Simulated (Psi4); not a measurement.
# CuF (fluorocopper) at M06-2X/def2-TZVPP

What is the energy change on altering one bond length of CuF (fluorocopper) at M06-2X/def2-TZVPP? 

Program for the calculation: Psi4 1.11.

5 further runs of the same task are left out: 5 that didn't finish.

**The experiment to reproduce.**

NIST CCCBDB quotes, for the gas: dipole moment 5.77 D.

How close the calculation comes is told below.

### 1 The system as given

CuF has 2 atoms, charge 0, and is taken as a singlet. SMILES: `[F][Cu]`. The shape is that of a PBE0-D4/def2-TZVP optimisation.

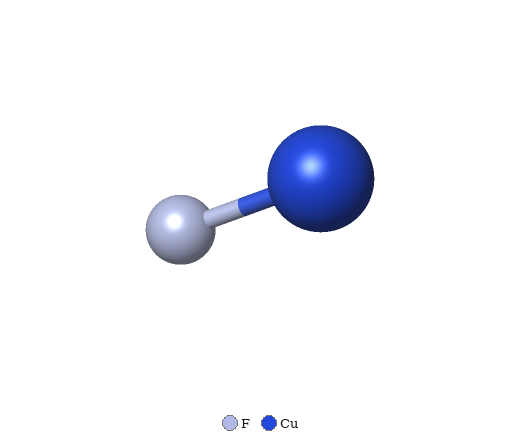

Viewed from a chosen angle; fluorine light blue, copper blue.

### 2 Energy and gradient at M06-2X/def2-TZVPP

Contents of cuf.xyz:

```xyz
2
CuF
F      0.751010    -0.268940     0.377080
Cu    -0.751010     0.268940    -0.377080
```

Contents of cuf_ase.py:

```python
import numpy as np
from ase.calculators.psi4 import Psi4
from ase.io import read

a = read('cuf.xyz')
calc = Psi4(atoms=a, method='m06-2x', basis='def2-TZVPP', memory='2200MB', num_threads=1, charge=0, multiplicity=1, label='psi4-calc')
calc.psi4.set_options({'puream': True, 'e_convergence': 1e-09, 'd_convergence': 1e-08, 'scf_type': 'pk', 'dft_radial_points': 99, 'dft_spherical_points': 590})
a.calc = calc

forces = a.get_forces()
print(f'energy: {a.get_potential_energy():.6f} eV')
print('forces / eV A^-1')
print(np.round(forces, 5))
```

Launch:

```sh
$ python cuf_ase.py
```

psi4-calc.dat:

```text
[...]
  Running in c1 symmetry.
[...]
  Nuclear repulsion =   78.265944935116735
[...]
  Multiplicity = 1
[...]
  Nalpha       = 19
  Nbeta        = 19
[...]
    Number of basis functions: 95
[...]
   @RKS iter   1: -1737.65040565342679   -4.32284e-01   4.29745e-02 ADIIS/DIIS
[...]
   @RKS iter  14: -1740.32366390228731   -5.68434e-12   1.96926e-09 DIIS
[...]
    Orbital Energies [Eh]
    ---------------------
    Doubly Occupied:
       1A   -325.056513     2A    -39.455105     3A    -34.661332
       4A    -34.661332     5A    -34.659958     6A    -25.116727
       7A     -4.528887     8A     -3.007744     9A     -3.006073
      10A     -3.006073    11A     -1.175319    12A     -0.462137
      13A     -0.441367    14A     -0.441367    15A     -0.409092
      16A     -0.409092    17A     -0.366637    18A     -0.366637
      19A     -0.348381
[...]
  @RKS Final Energy: -1740.32366390228731
   => Energetics <=
    Nuclear Repulsion Energy =             78.2659449351167353
    One-Electron Energy =               -2584.7581500742130629
    Two-Electron Energy =                 802.9468870683423347
    DFT Exchange-Correlation Energy =     -36.7783458315334641
    Empirical Dispersion Energy =           0.0000000000000000
    VV10 Nonlocal Energy =                  0.0000000000000000
    Total Energy =                      -1740.3236639022875352
[...]
 Multipole Moments:
 ------------------------------------------------------------------------------------
     Multipole            Electronic (a.u.)      Nuclear  (a.u.)        Total (a.u.)
 ------------------------------------------------------------------------------------
 L = 1.  Multiply by 2.5417464519 to convert [e a0] to [Debye]
 Dipole X            :         -2.4289134            0.5339746           -1.8949388
 Dipole Y            :          0.8698046           -0.1912187            0.6785860
 Dipole Z            :         -1.2195506            0.2681071           -0.9514434
 Magnitude           :                                                    2.2263235
[...]
  -Total Gradient:
     Atom            X                  Y                   Z
    ------   -----------------  -----------------  -----------------
       1       -0.011068301392     0.003963607644    -0.005557362870
       2        0.010872481773    -0.003893483764     0.005459042361
[...]
```

Standard output:

```text
energy: -47356.619026 eV
forces / eV A^-1
[[ 0.56915 -0.20382  0.28577]
 [-0.55909  0.20021 -0.28072]]
```

Wall time 41 s (1 thread of Intel Xeon at 2.50GHz (Skylake/Cascade Lake), shared host); peak memory 1 GiB.

### 3 The distorted shape at the same level

Contents of input.dat:

```
memory 2.2 GB

molecule molecule1 {
  0 1
  F      1.501988    -0.537869     0.754144
  Cu    -0.751010     0.268940    -0.377080
  symmetry c1
}

set {
  basis                def2-TZVPP
  puream               true
  e_convergence        1e-09
  d_convergence        1e-08
  scf_type             pk
  dft_radial_points    99
  dft_spherical_points 590
}

gradient("m06-2x")
```

Launch:

```sh
$ psi4 -n 1 input.dat output.dat
```

output.dat:

```text
[...]
  Running in c1 symmetry.
[...]
  Nuclear repulsion =   52.178034387859107
[...]
  Multiplicity = 1
[...]
  Nalpha       = 19
  Nbeta        = 19
[...]
    Number of basis functions: 95
[...]
   @RKS iter   1: -1737.66615210571831   -8.84041e-01   4.25001e-02 ADIIS/DIIS
[...]
   @RKS iter  14: -1740.24554069056967   -1.61435e-11   2.86297e-09 DIIS
[...]
    Orbital Energies [Eh]
    ---------------------
    Doubly Occupied:
       1A   -325.104955     2A    -39.497451     3A    -34.704580
       4A    -34.704580     5A    -34.703224     6A    -25.055837
       7A     -4.571422     8A     -3.051674     9A     -3.051674
      10A     -3.049020    11A     -1.088346    12A     -0.456605
      13A     -0.456605    14A     -0.454291    15A     -0.454291
      16A     -0.452726    17A     -0.324072    18A     -0.324072
      19A     -0.316715
[...]
  @RKS Final Energy: -1740.24554069056967
   => Energetics <=
    Nuclear Repulsion Energy =             52.1780343878591069
    One-Electron Energy =               -2531.9857063422377905
    Two-Electron Energy =                 776.3096943785394615
    DFT Exchange-Correlation Energy =     -36.7475631147304824
    Empirical Dispersion Energy =           0.0000000000000000
    VV10 Nonlocal Energy =                  0.0000000000000000
    Total Energy =                      -1740.2455406905696691
[...]
 Multipole Moments:
 ------------------------------------------------------------------------------------
     Multipole            Electronic (a.u.)      Nuclear  (a.u.)        Total (a.u.)
 ------------------------------------------------------------------------------------
 L = 1.  Multiply by 2.5417464519 to convert [e a0] to [Debye]
 Dipole X            :          0.0000000           -0.0000000            0.0000000
 Dipole Y            :          0.0000000            0.0000000            0.0000000
 Dipole Z            :         -4.5328280            0.9410199           -3.5918081
 Magnitude           :                                                    3.5918081
[...]
  -Total Gradient:
     Atom            X                  Y                   Z
    ------   -----------------  -----------------  -----------------
       1       -0.000000000000    -0.000000000000     0.050969552406
       2       -0.000000000000    -0.000000000000    -0.050943910172
[...]
```

Wall time 35 s (1 thread of Intel Xeon at 2.50GHz (Skylake/Cascade Lake), shared host); peak memory 0.93 GiB.

### 4 Results

Level: M06-2X/def2-TZVPP.

| quantity | value |
| --- | --- |
| first shape: total energy | -1740.32366 Eh |
| first shape: dipole moment | 5.66 D |
| first shape: HOMO energy | -9.48 eV |
| first shape: LUMO energy | -2.37 eV |
| first shape: HOMO–LUMO gap | 7.11 eV |
| first shape: largest force on an atom | 0.669 eV/Å |
| distorted shape: total energy | -1740.24554 Eh |
| distorted shape: dipole moment | 9.13 D |
| distorted shape: HOMO energy | -8.62 eV |
| distorted shape: LUMO energy | -3.71 eV |
| distorted shape: HOMO–LUMO gap | 4.91 eV |
| distorted shape: largest force on an atom | 2.621 eV/Å |
| energy change with the F1–Cu2 bond stretched from 1.765 to 2.647 Å | 2.126 eV |

What this shows: With the F1–Cu2 bond stretched from 1.765 to 2.647 Å the energy rises by 2.13 eV (205 kJ/mol). The first shape isn't relaxed at this level, so the change isn't measured from a minimum. The largest force (first shape) is 0.67 eV/Å: the shape isn't a stationary point for this species at this level. Experiment gives 5.77 D for the dipole moment (NIST CCCBDB), so the computed value is 0.11 D (1.9 %) too low.
